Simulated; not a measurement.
**C2H7GeN: molecular dynamics**

C2H7GeN, SMILES C=C[NH][GeH3], computed with RKS BLYP-d3bjatm/def2-SVP.

The geometry comes from this level: PBE0-D4/def2-TZVP. Figures and captions count atoms from 1; the log counts them from 0 in places.

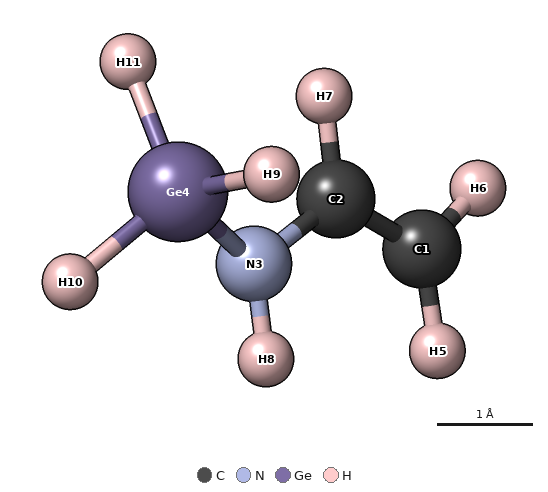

*The input geometry (ball-and-stick view, seen at a tilt; atoms are numbered from 1 in the order of the input). Sticks mark near contacts.*

### Input
```yaml
crystal:
  periodic: [false, false, false]
  atoms:
    - {symbol: C, position_ang: [-0.380305, 2.115200, -0.322899]}
    - {symbol: C, position_ang: [-0.448420, 0.852879, 0.102978]}
    - {symbol: N, position_ang: [0.069636, -0.261173, -0.522043]}
    - {symbol: Ge, position_ang: [0.426041, -1.839032, 0.355894]}
    - {symbol: H, position_ang: [0.146791, 2.387856, -1.231006]}
    - {symbol: H, position_ang: [-0.870298, 2.902867, 0.231403]}
    - {symbol: H, position_ang: [-0.987128, 0.629621, 1.021950]}
    - {symbol: H, position_ang: [0.594176, -0.061985, -1.360704]}
    - {symbol: H, position_ang: [1.686147, -1.746427, 1.241563]}
    - {symbol: H, position_ang: [0.626776, -2.903801, -0.730150]}
    - {symbol: H, position_ang: [-0.798115, -2.132903, 1.233815]}
basis:
  gaussian: {orbitals: def2-SVP}
hamiltonian: {xc: {name: BLYP}, dispersion: d3bjatm}
md: {timestep: 0.5 fs, n_steps: 30, ensemble: nvt_nose_hoover, temperature: 1000, initial_velocities: maxwell_boltzmann, seed: 504}
```

Run on 4 threads of Arm Neoverse V1, 23 GiB of memory available, shared host.

Run as:
```bash
dft run in.yaml --threads 4 --pin off --events-out ev --progress --plain --max-ram 10444MiB
```

### The program's output
```
Functional definition: BLYP
  name "BLYP"
  cite "Becke, Phys. Rev. A 38, 3098 (1988) doi:10.1103/PhysRevA.38.3098"
  cite "Lee, Yang & Parr, Phys. Rev. B 37, 785 (1988) doi:10.1103/PhysRevB.37.785"
  parameter beta = 0.0042
  parameter a = 0.04918
  parameter b = 0.132
  parameter c = 0.2533
  parameter d = 0.349
  exchange = b88_x(beta = beta)
  correlation = lyp_c(a = a, b = b, c = c, d = d)
1245 factors; their error is unknown
mean field evaluation 1: about -60174.1357 eV, gradient 7.0e1 eV
mean field evaluation 2: about -60112.6384 eV, gradient 1.5e2 eV
mean field evaluation 4: about -60184.8166 eV, gradient 1.5e1 eV
mean field evaluation 8: about -60185.4276 eV, gradient 9.2e-2 eV
mean field evaluation 16: about -60185.3595 eV, gradient 8.0e-5 eV
mean field -60185.35954339 eV, -2211.7711681176 hartree, gradient 1.1e-5 eV, S^2 0.000000; 0 other end points of the search recorded, 0 dependent functions left out
the calculation of the forces begins
reference -60185.35989358 eV, -2211.7711809871 hartree; 29, 29 occupied and 80, 80 virtual orbitals, 1245 factors
md step     0: t =     0.00 fs  T =  1000.0 K  F+E_penalty+E_count = -60185.80621771 eV  E_kin = 1.163340 eV  conserved = -60184.64287772 eV  (28 SCF iters)
these checks for a lower state are left out or cut short: starts, cluster_reference, orbital_swaps, neighbouring_geometries, increment
1245 factors; their error is unknown
mean field -60185.34757784 eV, -2211.7707283918 hartree, gradient 2.6e-5 eV, S^2 0.000000; 0 other end points of the search recorded, 0 dependent functions left out
the calculation of the forces begins
reference -60185.34792843 eV, -2211.7707412757 hartree; 29, 29 occupied and 80, 80 virtual orbitals, 1245 factors
md step     1: t =     0.50 fs  T =   990.0 K  F+E_penalty+E_count = -60185.79383807 eV  E_kin = 1.151663 eV  conserved = -60184.64217483 eV  (31 SCF iters, 3 dispersion substeps)
[... from here on the SCF iterations and repeated set-up lines of each step are left out, up to the last step ...]
md step     2: t =     1.00 fs  T =   904.3 K  F+E_penalty+E_count = -60185.69213741 eV  E_kin = 1.052065 eV  conserved = -60184.64007334 eV  (31 SCF iters, 3 dispersion substeps)
md step     3: t =     1.50 fs  T =   768.5 K  F+E_penalty+E_count = -60185.53150609 eV  E_kin = 0.894057 eV  conserved = -60184.63745588 eV  (32 SCF iters, 3 dispersion substeps)
md step     4: t =     2.00 fs  T =   616.2 K  F+E_penalty+E_count = -60185.35178237 eV  E_kin = 0.716839 eV  conserved = -60184.63496420 eV  (32 SCF iters, 3 dispersion substeps)
md step     5: t =     2.50 fs  T =   480.3 K  F+E_penalty+E_count = -60185.19170846 eV  E_kin = 0.558712 eV  conserved = -60184.63304010 eV  (32 SCF iters, 3 dispersion substeps)
md step     6: t =     3.00 fs  T =   386.5 K  F+E_penalty+E_count = -60185.08149036 eV  E_kin = 0.449581 eV  conserved = -60184.63198434 eV  (33 SCF iters, 3 dispersion substeps)
md step     7: t =     3.50 fs  T =   349.0 K  F+E_penalty+E_count = -60185.03779714 eV  E_kin = 0.405971 eV  conserved = -60184.63194142 eV  (33 SCF iters, 3 dispersion substeps)
md step     8: t =     4.00 fs  T =   368.5 K  F+E_penalty+E_count = -60185.06138613 eV  E_kin = 0.428685 eV  conserved = -60184.63286812 eV  (33 SCF iters, 3 dispersion substeps)
md step     9: t =     4.50 fs  T =   432.7 K  F+E_penalty+E_count = -60185.13773167 eV  E_kin = 0.503415 eV  conserved = -60184.63455694 eV  (33 SCF iters, 3 dispersion substeps)
md step    10: t =     5.00 fs  T =   519.2 K  F+E_penalty+E_count = -60185.24033536 eV  E_kin = 0.603990 eV  conserved = -60184.63668833 eV  (33 SCF iters, 3 dispersion substeps)
md step    11: t =     5.50 fs  T =   599.7 K  F+E_penalty+E_count = -60185.33601142 eV  E_kin = 0.697650 eV  conserved = -60184.63884026 eV  (33 SCF iters, 3 dispersion substeps)
md step    12: t =     6.00 fs  T =   646.6 K  F+E_penalty+E_count = -60185.39200799 eV  E_kin = 0.752215 eV  conserved = -60184.64043865 eV  (33 SCF iters, 3 dispersion substeps)
md step    13: t =     6.50 fs  T =   640.7 K  F+E_penalty+E_count = -60185.38531459 eV  E_kin = 0.745327 eV  conserved = -60184.64081871 eV  (33 SCF iters, 3 dispersion substeps)
md step    14: t =     7.00 fs  T =   579.5 K  F+E_penalty+E_count = -60185.31268425 eV  E_kin = 0.674114 eV  conserved = -60184.63958917 eV  (33 SCF iters, 3 dispersion substeps)
md step    15: t =     7.50 fs  T =   481.3 K  F+E_penalty+E_count = -60185.19578935 eV  E_kin = 0.559869 eV  conserved = -60184.63711630 eV  (33 SCF iters, 3 dispersion substeps)
md step    16: t =     8.00 fs  T =   379.7 K  F+E_penalty+E_count = -60185.07482279 eV  E_kin = 0.441663 eV  conserved = -60184.63451208 eV  (32 SCF iters, 3 dispersion substeps)
md step    17: t =     8.50 fs  T =   309.3 K  F+E_penalty+E_count = -60184.99126889 eV  E_kin = 0.359818 eV  conserved = -60184.63294053 eV  (30 SCF iters, 3 dispersion substeps)
md step    18: t =     9.00 fs  T =   290.9 K  F+E_penalty+E_count = -60184.96987087 eV  E_kin = 0.338474 eV  conserved = -60184.63301900 eV  (33 SCF iters, 3 dispersion substeps)
md step    19: t =     9.50 fs  T =   323.2 K  F+E_penalty+E_count = -60185.00892039 eV  E_kin = 0.376045 eV  conserved = -60184.63464502 eV  (33 SCF iters, 3 dispersion substeps)
md step    20: t =    10.00 fs  T =   384.4 K  F+E_penalty+E_count = -60185.08218382 eV  E_kin = 0.447199 eV  conserved = -60184.63693938 eV  (33 SCF iters, 3 dispersion substeps)
md step    21: t =    10.50 fs  T =   443.6 K  F+E_penalty+E_count = -60185.15256158 eV  E_kin = 0.516074 eV  conserved = -60184.63867205 eV  (33 SCF iters, 3 dispersion substeps)
md step    22: t =    11.00 fs  T =   476.3 K  F+E_penalty+E_count = -60185.19069298 eV  E_kin = 0.554050 eV  conserved = -60184.63909908 eV  (33 SCF iters, 3 dispersion substeps)
md step    23: t =    11.50 fs  T =   473.8 K  F+E_penalty+E_count = -60185.18668982 eV  E_kin = 0.551138 eV  conserved = -60184.63830308 eV  (33 SCF iters, 3 dispersion substeps)
md step    24: t =    12.00 fs  T =   443.5 K  F+E_penalty+E_count = -60185.14977952 eV  E_kin = 0.515976 eV  conserved = -60184.63685337 eV  (33 SCF iters, 3 dispersion substeps)
md step    25: t =    12.50 fs  T =   402.5 K  F+E_penalty+E_count = -60185.10023101 eV  E_kin = 0.468225 eV  conserved = -60184.63534529 eV  (33 SCF iters, 3 dispersion substeps)
md step    26: t =    13.00 fs  T =   369.3 K  F+E_penalty+E_count = -60185.06024193 eV  E_kin = 0.429672 eV  conserved = -60184.63418654 eV  (33 SCF iters, 3 dispersion substeps)
md step    27: t =    13.50 fs  T =   359.0 K  F+E_penalty+E_count = -60185.04730671 eV  E_kin = 0.417603 eV  conserved = -60184.63359647 eV  (33 SCF iters, 3 dispersion substeps)
md step    28: t =    14.00 fs  T =   379.1 K  F+E_penalty+E_count = -60185.07047177 eV  E_kin = 0.440997 eV  conserved = -60184.63366041 eV  (33 SCF iters, 3 dispersion substeps)
md step    29: t =    14.50 fs  T =   428.9 K  F+E_penalty+E_count = -60185.12883253 eV  E_kin = 0.498998 eV  conserved = -60184.63435646 eV  (33 SCF iters, 3 dispersion substeps)
these checks for a lower state are left out or cut short: starts, cluster_reference, orbital_swaps, neighbouring_geometries, increment
1245 factors; their error is unknown
mean field -60184.77408715 eV, -2211.7496529977 hartree, gradient 6.1e-6 eV, S^2 0.000000; 0 other end points of the search recorded, 0 dependent functions left out
the calculation of the forces begins
reference -60184.77444512 eV, -2211.7496661529 hartree; 29, 29 occupied and 80, 80 virtual orbitals, 1245 factors
1245 factors; their error is unknown
mean field evaluation 256: about -60184.6849 eV, gradient 7.5e0 eV
mean field -60184.77408715 eV, -2211.7496529977 hartree, gradient 1.9e-5 eV, S^2 0.000000; 1 other end points of the search recorded, 0 dependent functions left out
the calculation of the forces begins
reference -60184.77444512 eV, -2211.7496661529 hartree; 29, 29 occupied and 80, 80 virtual orbitals, 1245 factors
md step    30: t =    15.00 fs  T =   499.7 K  F+E_penalty+E_count = -60185.21194372 eV  E_kin = 0.581340 eV  conserved = -60184.63552695 eV  (30 SCF iters, 3 dispersion substeps)
```

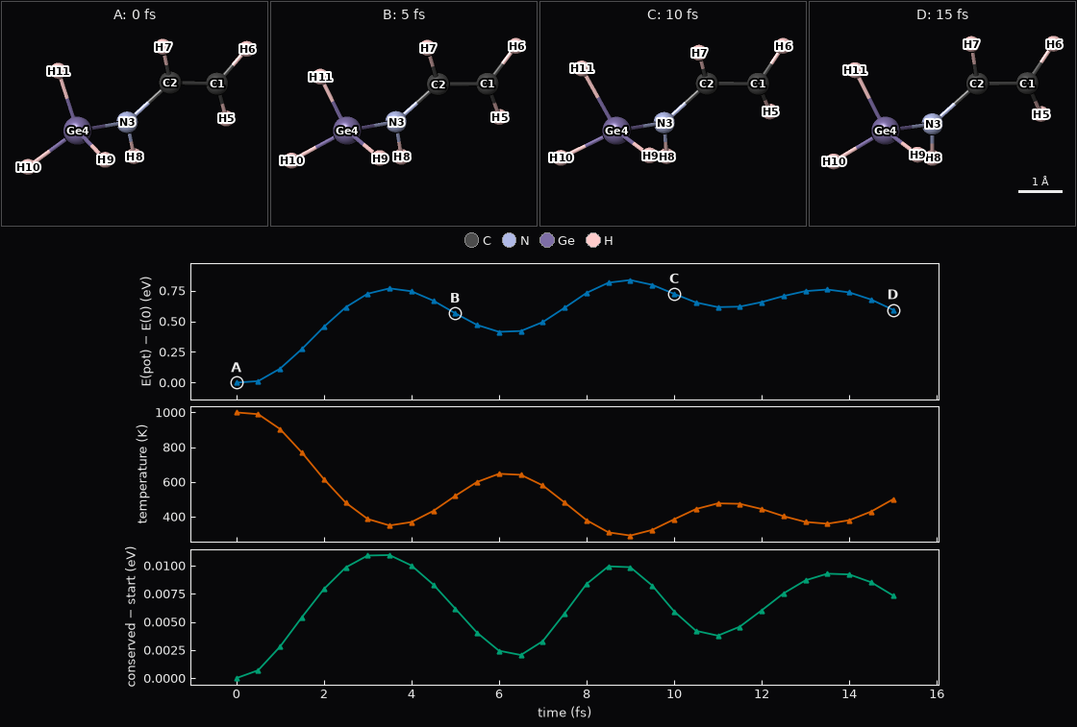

*Frames of the molecular dynamics (ball-and-stick, seen at a tilt) above the curves, on which the letters mark them.*

The trajectory kept here has 31 frames over 15 fs. The temperature starts at 1000 K, ranges from 291 to 1000 K and averages 403 K over the second half. The potential energy ends 0.594 eV above its first value. The conserved quantity stays within 0.011 eV. After an unweighted best fit of the last frame on the first, the root-mean-square displacement is 0.16 Å.

```
Total energy: -60185.21230169 eV, -2211.7657570851 hartree
Atom 0 at    -0.357491     2.162827    -0.264819 Å, force    -0.351206     1.571432    -1.446718 eV/Å
Atom 1 at    -0.458324     0.856768     0.036288 Å, force    -0.269166    -1.633681     2.357661 eV/Å
Atom 2 at     0.077941    -0.317263    -0.571120 Å, force    -0.706888     1.806519    -0.675009 eV/Å
Atom 3 at     0.429913    -1.834742     0.364444 Å, force    -1.664909    -1.291636     0.963014 eV/Å
Atom 4 at     0.042331     2.608713    -1.271109 Å, force    -0.424581    -0.827161     1.665425 eV/Å
Atom 5 at    -0.929552     2.854861     0.415057 Å, force     0.546955    -0.286922    -0.645487 eV/Å
Atom 6 at    -1.013750     0.638534     1.112236 Å, force     1.257872     0.154338    -2.483799 eV/Å
Atom 7 at     0.521198    -0.241057    -1.514943 Å, force    -0.429860     0.252841     0.768390 eV/Å
Atom 8 at     1.603006    -1.619116     1.295088 Å, force     0.620614    -0.105026     0.394317 eV/Å
Atom 9 at     0.494186    -2.923647    -0.689442 Å, force     0.552971    -0.399327    -0.449130 eV/Å
Atom 10 at    -0.867286    -2.386572     1.228467 Å, force     0.868198     0.758623    -0.448663 eV/Å
Dipole moment:     0.166305    -0.163872    -0.107331 e Å
```

### Trajectory as extended XYZ (Å, eV, eV/Å), 9 of the 31 frames kept, from step=0 to step=30
```
11
Properties=species:S:1:pos:R:3:forces:R:3 step=0 time_fs=0.0 energy=-60185.80622 temperature=1000.0
C    -0.3803    2.1152   -0.3229    0.0285   0.6408  -0.1825
C    -0.4484    0.8529    0.1030   -0.1084  -0.3553   0.2155
N     0.0696   -0.2612   -0.5220   -0.1654  -0.2528  -0.0036
Ge    0.4260   -1.8390    0.3559    0.0903  -0.3479   0.1414
H     0.1468    2.3879   -1.2310    0.2810   0.1572  -0.4850
H    -0.8703    2.9029    0.2314   -0.2684   0.4531   0.2878
H    -0.9871    0.6296    1.0219   -0.2746  -0.1302   0.4868
H     0.5942   -0.0620   -1.3607    0.3492   0.0947  -0.6003
H     1.6861   -1.7464    1.2416    0.2378  -0.0131   0.1814
H     0.6268   -2.9038   -0.7301    0.0372  -0.1944  -0.1868
H    -0.7981   -2.1329    1.2338   -0.2071  -0.0521   0.1453
11
Properties=species:S:1:pos:R:3:forces:R:3 step=4 time_fs=2.0 energy=-60185.35178 temperature=616.2
C    -0.3738    2.1194   -0.3113    0.3023   1.8419  -1.3793
C    -0.4431    0.8427    0.0739   -1.5122  -0.4054   3.1402
N     0.0638   -0.2669   -0.5070    1.6478  -0.1182  -3.4395
Ge    0.4253   -1.8362    0.3570    2.1448  -0.4056  -0.8305
H     0.1447    2.4555   -1.2922   -0.6322  -0.5580   1.3448
H    -0.8953    2.9090    0.2676    0.2005  -0.2644  -0.2126
H    -0.9996    0.5480    1.0941    0.8764   0.8423  -1.8016
H     0.6165   -0.0628   -1.4308   -1.1187  -0.4936   1.8820
H     1.6979   -1.6979    1.2804   -0.1522  -0.1494  -0.2240
H     0.5416   -2.9434   -0.7310    0.2856   0.1436  -0.0035
H    -0.7168   -2.1881    1.1402   -2.0421  -0.4333   1.5241
11
Properties=species:S:1:pos:R:3:forces:R:3 step=8 time_fs=4.0 energy=-60185.06139 temperature=368.5
C    -0.3664    2.1292   -0.3038    0.0083   1.5939  -1.2809
C    -0.4423    0.8315    0.0544   -1.7464   0.4755   3.8346
N     0.0622   -0.2730   -0.5008    1.8535  -0.4097  -4.1256
Ge    0.4257   -1.8336    0.3577    2.4572  -0.7404  -0.8119
H     0.1210    2.5034   -1.3067   -0.6917  -0.7796   1.6758
H    -0.9133    2.9065    0.2966    0.4340  -0.5661  -0.4453
H    -0.9818    0.4969    1.1033    0.8881   1.2268  -2.0982
H     0.6005   -0.0809   -1.4363   -1.0585  -0.5104   1.8668
H     1.7042   -1.6550    1.3112   -0.4195  -0.2677  -0.4754
H     0.4673   -2.9777   -0.7322    0.5136   0.4219   0.1372
H    -0.7084   -2.2589    1.1010   -2.2386  -0.4442   1.7229
11
Properties=species:S:1:pos:R:3:forces:R:3 step=11 time_fs=5.5 energy=-60185.33601 temperature=599.7
C    -0.3608    2.1398   -0.3008   -0.3554   0.4223  -0.5892
C    -0.4453    0.8240    0.0476   -1.3572   1.3638   3.2686
N     0.0643   -0.2783   -0.5035    1.0151  -0.6871  -2.8188
Ge    0.4268   -1.8319    0.3579    1.1859  -1.4108  -0.0102
H     0.0862    2.5205   -1.2768   -0.2819  -0.5525   0.9547
H    -0.9167    2.8913    0.3079    0.3196  -0.3688  -0.2895
H    -0.9465    0.4883    1.0587    0.4172   1.1767  -1.3620
H     0.5625   -0.1070   -1.3949   -0.1165  -0.2190   0.2248
H     1.6990   -1.6292    1.3230   -0.4772  -0.3276  -0.5154
H     0.4239   -2.9936   -0.7299    0.6374   0.5274   0.1895
H    -0.7570   -2.3226    1.1140   -0.9870   0.0754   0.9475
11
Properties=species:S:1:pos:R:3:forces:R:3 step=15 time_fs=7.5 energy=-60185.19579 temperature=481.3
C    -0.3545    2.1546   -0.2980   -1.0536  -1.8536   1.2108
C    -0.4527    0.8181    0.0469    0.3765   2.6975   0.1591
N     0.0689   -0.2871   -0.5128   -1.0088  -0.8293   0.6752
Ge    0.4287   -1.8303    0.3582   -0.5591  -2.1756   0.8702
H     0.0340    2.5278   -1.2127    0.7393   0.2860  -1.2314
H    -0.9121    2.8609    0.3152   -0.1054   0.2435   0.2269
H    -0.8904    0.5133    0.9634   -1.0932   0.3315   1.5844
H     0.5152   -0.1468   -1.3459    1.7365   0.3784  -3.2665
H     1.6768   -1.6059    1.3220   -0.3360  -0.3542  -0.3757
H     0.3876   -2.9972   -0.7207    0.7261   0.5030   0.1698
H    -0.8502   -2.4029    1.1601    0.5776   0.7727  -0.0227
11
Properties=species:S:1:pos:R:3:forces:R:3 step=19 time_fs=9.5 energy=-60185.00892 temperature=323.2
C    -0.3515    2.1638   -0.2916   -1.1932  -2.7484   1.6869
C    -0.4588    0.8206    0.0467    1.8298   2.9989  -2.3800
N     0.0715   -0.2979   -0.5216   -0.3905   0.1842  -0.8496
Ge    0.4304   -1.8298    0.3590   -1.6087  -2.4268   1.2015
H     0.0080    2.5446   -1.1915    1.0575   0.6139  -1.9923
H    -0.9110    2.8391    0.3305   -0.3474   0.6178   0.5132
H    -0.8752    0.5507    0.9276   -1.9959  -0.4400   3.5497
H     0.5231   -0.1753   -1.4012    0.5819   0.1438  -1.2086
H     1.6424   -1.5959    1.3072    0.0410  -0.3125  -0.0503
H     0.3788   -2.9821   -0.7053    0.7368   0.2870   0.0167
H    -0.9242   -2.4550    1.2070    1.2887   1.0822  -0.4874
11
Properties=species:S:1:pos:R:3:forces:R:3 step=22 time_fs=11.0 energy=-60185.19069 temperature=476.3
C    -0.3516    2.1652   -0.2835   -0.7308  -1.5499   0.2221
C    -0.4600    0.8287    0.0423    0.9772   1.5627  -0.3023
N     0.0725   -0.3058   -0.5293    0.4361   1.0287  -2.8324
Ge    0.4311   -1.8303    0.3600   -2.0684  -2.3240   1.2437
H     0.0136    2.5712   -1.2223    0.4146  -0.0243  -0.4015
H    -0.9180    2.8370    0.3537   -0.1371   0.4342   0.2505
H    -0.9098    0.5704    0.9814   -0.7163   0.0268   1.0169
H     0.5474   -0.1922   -1.4797   -0.7284  -0.0709   1.3612
H     1.6168   -1.5964    1.2941    0.3963  -0.2433   0.2448
H     0.3907   -2.9632   -0.6931    0.7076   0.0299  -0.1754
H    -0.9489   -2.4676    1.2311    1.4492   1.1302  -0.6277
11
Properties=species:S:1:pos:R:3:forces:R:3 step=26 time_fs=13.0 energy=-60185.06024 temperature=369.3
C    -0.3539    2.1633   -0.2724   -0.4050   0.5524  -1.2214
C    -0.4592    0.8433    0.0363   -0.0802  -0.4307   2.0579
N     0.0748   -0.3138   -0.5463    0.3537   1.6962  -2.9890
Ge    0.4311   -1.8320    0.3619   -2.2680  -1.9068   1.2104
H     0.0329    2.6035   -1.2714   -0.3087  -0.7665   1.4166
H    -0.9301    2.8469    0.3909    0.3566  -0.0757  -0.3730
H    -0.9756    0.5984    1.0788    0.8087   0.3548  -1.8527
H     0.5554   -0.2165   -1.5385   -1.1920  -0.0193   2.3384
H     1.5968   -1.6048    1.2856    0.7170  -0.1484   0.5001
H     0.4301   -2.9380   -0.6835    0.6436  -0.3031  -0.4244
H    -0.9338   -2.4468    1.2421    1.3740   1.0470  -0.6629
11
Properties=species:S:1:pos:R:3:forces:R:3 step=30 time_fs=15.0 energy=-60185.21194 temperature=499.7
C    -0.3575    2.1628   -0.2648   -0.3512   1.5714  -1.4467
C    -0.4583    0.8568    0.0363   -0.2692  -1.6337   2.3577
N     0.0779   -0.3173   -0.5711   -0.7069   1.8065  -0.6750
Ge    0.4299   -1.8347    0.3644   -1.6649  -1.2916   0.9630
H     0.0423    2.6087   -1.2711   -0.4246  -0.8272   1.6654
H    -0.9296    2.8549    0.4151    0.5470  -0.2869  -0.6455
H    -1.0137    0.6385    1.1122    1.2579   0.1543  -2.4838
H     0.5212   -0.2411   -1.5149   -0.4299   0.2528   0.7684
H     1.6030   -1.6191    1.2951    0.6206  -0.1050   0.3943
H     0.4942   -2.9236   -0.6894    0.5530  -0.3993  -0.4491
H    -0.8673   -2.3866    1.2285    0.8682   0.7586  -0.4487
```

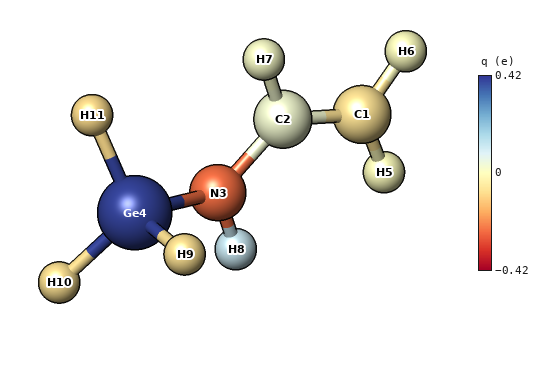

*Mulliken charges, as the colour of each atom (ball-and-stick view, seen at a tilt; atoms are numbered from 1 in the order of the input).*

By element: C −0.07 to +0.03, N −0.25, Ge +0.40 and H −0.09 to +0.12 e.

### Summary

```csv
quantity,value
outcome,finished
mean temperature over the second half,403 K
trajectory,"30 steps, 15 fs"
ensemble,nvt_nose_hoover
temperature in the input,1000 K
time step,0.5 fs
potential energy (last step),−60185.2123 eV
mean-field energy (last step),−60184.7744 eV
dispersion energy (last step),−0.4379 eV
SCF solution under orbital rotations (last step),stable
largest force (length of the vector) (last step),2.881 eV/Å
dipole moment (last step),1.23 D
wall time,33 s (CPU time 2 min)
peak memory,0.43 GiB
```

### Remarks

So short a trajectory is not equilibrated. The mean temperature stays far from the 1000 K of the thermostat over the second half: the run isn't equilibrated.
